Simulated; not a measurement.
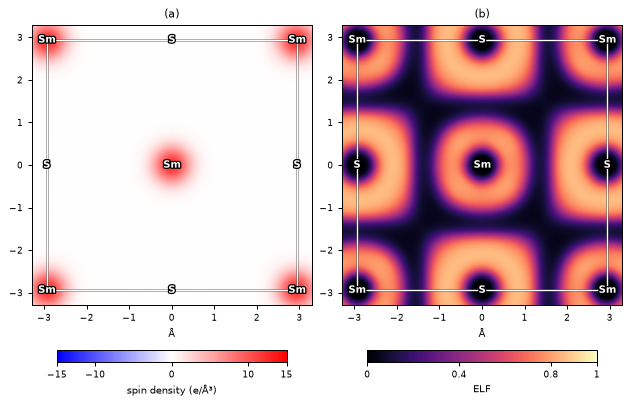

Figure. SmS. (a) spin density; (b) electron localisation function on the (001) plane of the conventional cell.

Space group Fm-3m; computed pressure about 8 GPa in this cell; the SCF solution may not be the lowest one; no Hubbard U on the f states and no spin–orbit coupling; the program warned that an open shell was started evenly filled; spin-polarised.

These are results of Kohn-Sham DFT of a periodic cell, exchange-only PBE, built-in PAW, not measurements.

In a PAW calculation such maps are meaningful between the atoms, not at the nuclei.

Question: Interpret the plot.

Answer: Atoms in the plane: Sm and S. Sm–S (2.94 Å): the ELF peaks at about 0.85 in the valence shell of S, 0.8 Å from its nucleus, and drops to about 0.10 between the two atoms: no localised pair shows between them. The features right at Sm lie inside the PAW spheres, where the map follows smoothed inner orbitals and isn't to be read closely. The spin density sits on Sm: +5.7 μB (×4) in one cell of 8 atoms, with smaller moments on S (up to −0.09 μB): parallel moments, as they must be, since the calculation's own cell holds one magnetic site. The cell of the calculation (2 atoms) carries 6.0 μB of net spin moment.

Cost: the run behind this (2 atoms in its input) took 8.4 s of wall time on 2 threads of AMD EPYC 7B13 (Zen 3), with a peak memory of 0.41 GiB. Launch command: `dft run input.yaml --threads 2 --pin off --max-ram 5120MiB --backend cpu --events-out ev --progress --plain --runs-dir out`. The host was shared, and the program was a development build.
